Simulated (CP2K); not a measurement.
# HCN (hydrogen cyanide): PBE0/TZV2P-MOLOPT-PBE0-GTH (core potential)

What is the vertical singlet–triplet gap of HCN (hydrogen cyanide) at PBE0/TZV2P-MOLOPT-PBE0-GTH (core potential)? 

The calculation is run with CP2K 2026.2.

7 further runs of the same task are left out: 6 that didn't finish, 1 set aside as unsound or not needed.

**Experimental background.**

From NIST CCCBDB, for the gas: dipole moment 2.98 D.

The runs below are set against these values where they give the same quantity.

## (1) The molecule

HCN has 3 atoms, charge 0, and is taken as a singlet. SMILES: `C#N`. Geometry: relaxed at PBE0-D4/def2-TZVP.

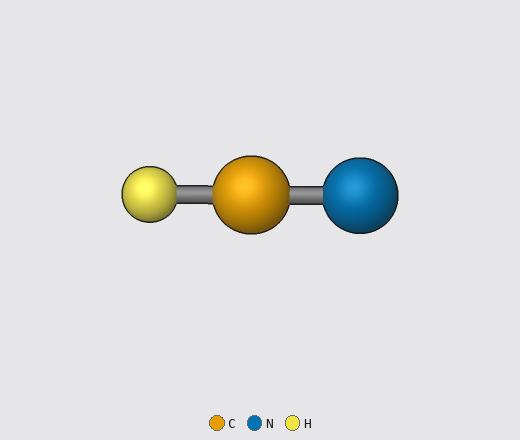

The structure, seen from a chosen angle (carbon amber, nitrogen blue, hydrogen yellow).

## (2) A single-point energy at PBE0/TZV2P-MOLOPT-PBE0-GTH (core potential)

Input file calc.inp:

```
&GLOBAL
  PROJECT calc
  RUN_TYPE ENERGY
  PRINT_LEVEL MEDIUM
&END

&FORCE_EVAL
  METHOD QUICKSTEP
  &DFT
    BASIS_SET_FILE_NAME BASIS_MOLOPT_UZH
    BASIS_SET_FILE_NAME BASIS_ADMM_UZH
    POTENTIAL_FILE_NAME POTENTIAL_UZH
    &QS
      METHOD GPW
      EPS_DEFAULT 1.0E-10
    &END
    ! plane-wave cutoff in Ry
    &MGRID
      CUTOFF 400
      REL_CUTOFF 50
      NGRIDS 4
    &END
    &POISSON
      PERIODIC NONE
      POISSON_SOLVER MULTIPOLE
    &END
    &SCF
      SCF_GUESS ATOMIC
      EPS_SCF 1.0E-06
      MAX_SCF 50
      &OT
        MINIMIZER DIIS
        PRECONDITIONER FULL_ALL
      &END
      &OUTER_SCF
        EPS_SCF 1.0E-06
        MAX_SCF 8
      &END
    &END
    ! exchange and correlation
    &XC
      &XC_FUNCTIONAL
        &PBE
          SCALE_X 0.75
          SCALE_C 1.0
        &END
      &END
      ! exact exchange
      &HF
        FRACTION 0.25
        &SCREENING
          EPS_SCHWARZ 1.0E-09
        &END
        &MEMORY
          MAX_MEMORY 1050
        &END
      &END
    &END
    &AUXILIARY_DENSITY_MATRIX_METHOD
      ADMM_TYPE ADMMS
      EXCH_CORRECTION_FUNC PBEX
    &END
    ! extra output
    &PRINT
      &MOMENTS
        PERIODIC F
        REFERENCE COM
        MAX_MOMENT 1
      &END
      &MO_CUBES
        NLUMO 5
        NHOMO -1
        WRITE_CUBE F
      &END
      &HIRSHFELD OFF
      &END
    &END
  &END
  ! atoms, cell and kinds
  &SUBSYS
    &CELL
      ABC 7.5 9.1 7.5
      PERIODIC NONE
    &END
    &COORD
      UNIT bohr
      C     -0.0105825    -0.0461093    -0.0105825
      N      0.4762110     2.0049994     0.4822581
      H     -0.4656285    -1.9588901    -0.4714867
    &END
    &TOPOLOGY
      &CENTER_COORDINATES
      &END
    &END
    &KIND C
      BASIS_SET ORB TZV2P-MOLOPT-PBE0-GTH-q4
      BASIS_SET AUX_FIT admm-tzp-q4
      POTENTIAL GTH-PBE0-q4
    &END
    &KIND N
      BASIS_SET ORB TZV2P-MOLOPT-PBE0-GTH-q5
      BASIS_SET AUX_FIT admm-tzp-q5
      POTENTIAL GTH-PBE0-q5
    &END
    &KIND H
      BASIS_SET ORB TZV2P-MOLOPT-PBE0-GTH-q1
      BASIS_SET AUX_FIT admm-tzp-q1
      POTENTIAL GTH-PBE0-q1
    &END
  &END
&END
```

Launch:

```bash
$ OMP_NUM_THREADS=1 cp2k.psmp calc.inp > calc.out
```

What it wrote:

```text
CP2K| version string:                                       CP2K version 2026.2
[...]
 GLOBAL| Method name                                                        CP2K
[...]
 GLOBAL| Run type                                                         ENERGY
[...]
 DFT| Spin restricted Kohn-Sham (RKS) calculation                            RKS
 DFT| Multiplicity                                                             1
[...]
 DFT| Charge                                                                   0
[...]
 FUNCTIONAL| PBE:
 QS| Method:                                                                 GPW
[...]
 QS| Density cutoff [a.u.]:                                                200.0
[...]
 QS| Relative density cutoff [a.u.]:                                        25.0
[...]
                             - Atoms:                                          3
[...]
                             - Spherical basis functions:                     72
[...]
 Number of electrons:                                                         10
[...]
     1 OT DIIS     0.15E+00    1.5     0.18682189       -15.1938735689 -1.52E+01
[...]
    14 OT DIIS     0.15E+00    1.0     0.00000064       -16.1710944840 -2.51E-11
  *** SCF run converged in    14 steps ***
[...]
  Overlap energy of the core charge distribution:               0.00001016673031
  Self energy of the core charge distribution:                -39.50389001720315
  Core Hamiltonian energy:                                     11.65746602346584
  Hartree energy:                                              16.15586690587969
  Exchange-correlation energy:                                 -3.45351067168388
  Hartree-Fock Exchange energy:                                -1.02703689119066
  Total energy:                                               -16.17109448400185
[...]
                     Mulliken Population Analysis
 #  Atom  Element  Kind  Atomic population                           Net charge
       1     C        1          3.997140                              0.002860
       2     N        2          5.128317                             -0.128317
       3     H        3          0.874543                              0.125457
 # Total charge                             10.000000                  0.000000
[...]
  Dipole moment [Debye]
    X= -0.6933326E+00 Y= -0.2895003E+01 Z= -0.7020821E+00  Total=      3.0585410
[...]
 WARNING : did not converge in ot_eigensolver
 number of iterations          299  exceeded maximum
 current gradient / target gradient   8.0377458773249315E-004  /    1.0000000000000001E-005
[...]
 HOMO - LUMO gap [eV] :   10.679393
 ENERGY| Total FORCE_EVAL ( QS ) energy [hartree]            -16.171094484001852
[...]
```

Wall time 17 s (1 thread of Arm Neoverse V2, shared host); peak memory 0.6 GiB.

## (3) The triplet at the same level

Input file run.inp:

```
&GLOBAL
 PROJECT_NAME run
 RUN_TYPE ENERGY
 PRINT_LEVEL MEDIUM
&END

&FORCE_EVAL
 METHOD Quickstep
 &DFT
  BASIS_SET_FILE_NAME BASIS_MOLOPT_UZH
  BASIS_SET_FILE_NAME BASIS_ADMM_UZH
  POTENTIAL_FILE_NAME POTENTIAL_UZH
  MULTIPLICITY 3
  UKS T
  &QS
   METHOD GPW
   EPS_DEFAULT 1.0E-10
  &END
  &MGRID
   CUTOFF 400
   REL_CUTOFF 50
   NGRIDS 4
  &END
  &POISSON
   PERIODIC NONE
   POISSON_SOLVER MULTIPOLE
  &END
  &SCF
   SCF_GUESS ATOMIC
   EPS_SCF 1.0E-06
   MAX_SCF 30
   &OT
    MINIMIZER CG
    PRECONDITIONER FULL_ALL
   &END
   &OUTER_SCF
    EPS_SCF 1.0E-06
    MAX_SCF 10
   &END
  &END
  &XC
   &XC_FUNCTIONAL
    &PBE
     SCALE_X 0.75
     SCALE_C 1.0
    &END
   &END
   &HF
    FRACTION 0.25
    &SCREENING
     EPS_SCHWARZ 1.0E-09
    &END
    &MEMORY
     MAX_MEMORY 1050
    &END
   &END
  &END
  &AUXILIARY_DENSITY_MATRIX_METHOD
   ADMM_TYPE ADMMS
   EXCH_CORRECTION_FUNC PBEX
  &END
  &PRINT
   &MOMENTS
    PERIODIC F
    REFERENCE COM
    MAX_MOMENT 1
   &END
   &MO_CUBES
    NLUMO 3
    NHOMO -1
    WRITE_CUBE F
   &END
   &HIRSHFELD OFF
   &END
  &END
 &END
 &SUBSYS
  &CELL
   ABC 7.5 9.1 7.5
   PERIODIC NONE
  &END
  &COORD
   UNIT bohr
   C     -0.0105825    -0.0461093    -0.0105825
   N      0.4762110     2.0049994     0.4822581
   H     -0.4656285    -1.9588901    -0.4714867
  &END
  &TOPOLOGY
   &CENTER_COORDINATES
   &END
  &END
  &KIND C
   BASIS_SET ORB TZV2P-MOLOPT-PBE0-GTH-q4
   BASIS_SET AUX_FIT admm-tzp-q4
   POTENTIAL GTH-PBE0-q4
  &END
  &KIND N
   BASIS_SET ORB TZV2P-MOLOPT-PBE0-GTH-q5
   BASIS_SET AUX_FIT admm-tzp-q5
   POTENTIAL GTH-PBE0-q5
  &END
  &KIND H
   BASIS_SET ORB TZV2P-MOLOPT-PBE0-GTH-q1
   BASIS_SET AUX_FIT admm-tzp-q1
   POTENTIAL GTH-PBE0-q1
  &END
 &END
&END
```

Launch:

```bash
$ OMP_NUM_THREADS=1 cp2k.psmp -i run.inp -o run.out
```

What it wrote, shortened:

```text
CP2K| version string:                                       CP2K version 2026.2
[...]
 GLOBAL| Method name                                                        CP2K
[...]
 GLOBAL| Run type                                                         ENERGY
[...]
 DFT| Spin unrestricted (spin-polarized) Kohn-Sham calculation               UKS
 DFT| Multiplicity                                                             3
[...]
 DFT| Charge                                                                   0
[...]
 FUNCTIONAL| PBE:
 QS| Method:                                                                 GPW
[...]
 QS| Density cutoff [a.u.]:                                                200.0
[...]
 QS| Relative density cutoff [a.u.]:                                        25.0
[...]
                             - Atoms:                                          3
[...]
                             - Spherical basis functions:                     72
[...]
 Number of electrons:                                                          6
[...]
     1 OT CG       0.15E+00    3.1     0.09937921       -14.6877131648 -1.47E+01
[...]
     9 OT CG       0.93E+00    2.7     0.00000082       -15.9359313565 -3.65E-10
  *** SCF run converged in     9 steps ***
[...]
  Overlap energy of the core charge distribution:               0.00001016673031
  Self energy of the core charge distribution:                -39.50389001720315
  Core Hamiltonian energy:                                     12.07534243039054
  Hartree energy:                                              16.04439211520409
  Exchange-correlation energy:                                 -3.49939998197947
  Hartree-Fock Exchange energy:                                -1.05238606959408
  Total energy:                                               -15.93593135645176
[...]
                     Mulliken Population Analysis
 #  Atom  Element  Kind  Atomic population (alpha,beta) Net charge  Spin moment
       1     C        1         2.568133     1.515496    -0.083628     1.052637
       2     N        2         3.012557     2.043975    -0.056532     0.968582
       3     H        3         0.419311     0.440529     0.140160    -0.021219
[...]
  Dipole moment [Debye]
    X= -0.5222841E+00 Y= -0.2182794E+01 Z= -0.5280701E+00  Total=      2.3056951
[...]
 HOMO - LUMO gap [eV] :    4.718819
 ENERGY| Total FORCE_EVAL ( QS ) energy [hartree]            -15.935931356451762
[...]
```

Run time: 3 min. Hardware: 1 thread of Arm Neoverse V2, shared host; peak memory 0.78 GiB.

## (4) What came out

At PBE0/TZV2P-MOLOPT-PBE0-GTH (core potential):

| quantity | value |
| --- | --- |
| singlet: total energy | -16.17109 Eh |
| singlet: dipole moment | 3.06 D |
| singlet: HOMO energy | -10.41 eV |
| singlet: LUMO energy | 0.27 eV |
| singlet: HOMO–LUMO gap | 10.68 eV |
| triplet: total energy | -15.93593 Eh |
| triplet: dipole moment | 2.31 D |
| triplet: HOMO energy (highest over α and β) | -3.98 eV |
| triplet: ⟨S²⟩ | 2.008 |
| vertical energy of the triplet above the singlet | 6.399 eV |

What this shows: At this shape the triplet lies 6.40 eV (148 kcal/mol) above the singlet. At PBE0/TZV2P-MOLOPT-PBE0-GTH: Experiment gives 2.98 D for the dipole moment (NIST CCCBDB), so the computed value is 0.08 D (2.6 %) too high.
